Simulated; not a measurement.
# Li (Fm-3m): check of PAW against all-electron LAPW in Python

How well does PAW follow the all-electron answer for Li (Fm-3m)? Aim: a check of PAW against all-electron LAPW, for Li (Fm-3m), run from a script.

This is Li in the fcc structure; at room conditions it is bcc.

Computed with an electronic-structure code, driven from Python. The levels of theory stand in the script.

## 1. Starting point

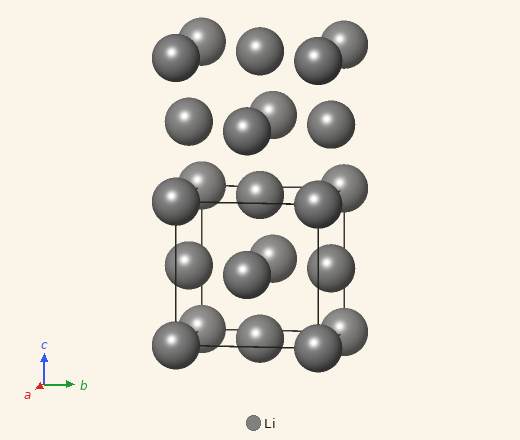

The starting structure, viewed slightly off an axis; lithium grey. 1×1×2 cells are drawn. The cell is the conventional one. Atoms on cell faces are repeated.

The script holds or builds the structure itself.

## 2. The script

Input file run_paw_lapw.py:

```python
# -*- coding: utf-8 -*-
import dft
from ase import Atoms
import numpy as np


def count_gap(report):
    # lowest empty less highest filled band, counting bands; zero where they overlap
    return max(report.get("gap_by_band_count_ev") or 0.0, 0.0)


def main():
    atoms = Atoms(
        ["Li"],
        scaled_positions=[
            [0.0, 0.0, 0.0],
        ],
        cell=[
            [0.0, 2.202, 2.202],
            [2.202, 0.0, 2.202],
            [2.202, 2.202, 0.0],
        ],
        pbc=True,
    )
    cell = dft.Crystal.from_ase(atoms)

    calc = (
        cell.calculation()
        .occupations("fermi_dirac", width=0.1)
        .functional("lda")
        .kpoints(13)
        .stress()
        .forces()
        .band_table()
    )
    variants = {
        "PAW": calc.pseudopotentials("paw"),
        "LAPW": calc.pseudopotentials("all_electron", lapw=True),
    }
    rows = []
    for label, variant in variants.items():
        summary = variant.run(threads=1, backend="cpu").report
        levels = np.array(summary["eigenvalues_ev"][0]) - summary["fermi_energy_ev"]
        print(label, "levels at the first k-point near E_F:", np.round(levels[np.abs(levels) < 5], 3))
        rows.append((label, summary["n_electrons"], np.trace(summary["stress_gpa"]) / 3, count_gap(summary)))
    lines = [",".join(["treatment", "electrons in bands", "P GPa", "gap by band count eV"])] + [",".join(f"{v:.4f}" if isinstance(v, float) else str(v) for v in row) for row in rows]
    print("\n".join(lines))
    with open("paw_lapw.csv", "w") as handle:
        handle.write("\n".join(lines) + "\n")


if __name__ == "__main__":
    main()
```

## 3. The run

Run with:

```
python run_paw_lapw.py
```

Output:

```text
DeckWarning: basis.ecutwfc = 420 eV, auto-derived from the records' recommended cutoffs: set by Li (normal level)
PAW levels at the first k-point near E_F: [-3.455]
LAPW levels at the first k-point near E_F: [-3.456]
treatment,electrons in bands,P GPa,gap by band count eV
PAW,3.0000,-1.4417,0.0000
LAPW,3.0000,-1.4354,0.0000
```

(Warnings from the package without file and line.)

It took 2.8 s on 1 thread of Intel Xeon Platinum 8375C at 2.90GHz (Ice Lake), shared host; peak memory 0.37 GiB.

## 4. What each run gave

From the records of these 2 runs:

```
run    potentials  energy (eV/atom)  pressure (GPa)  SCF cycles  CPU time (s)
  1           paw         -201.6370           -1.44           6          0.57
  2  all_electron         -201.6423           -1.44           5           1.7
```

Energies are free energies F = E - TS of the smeared occupations. Totals hang on method, basis and potentials, so only like runs compare.

## 5. Results

| quantity | value |
| --- | --- |
| runs compared | 2 |
| difference in pressure | 0.01 GPa |

What this shows: PAW gives -1.442 GPa and LAPW -1.435 GPa, 0.006 GPa apart. They took 0.6 and 1.7 s of processor time. Notes:
- This isn't the structure that Li takes at ambient conditions.
- Pressure is positive in compression; the treatments may keep other shells as core, so totals and counts of electrons can differ.
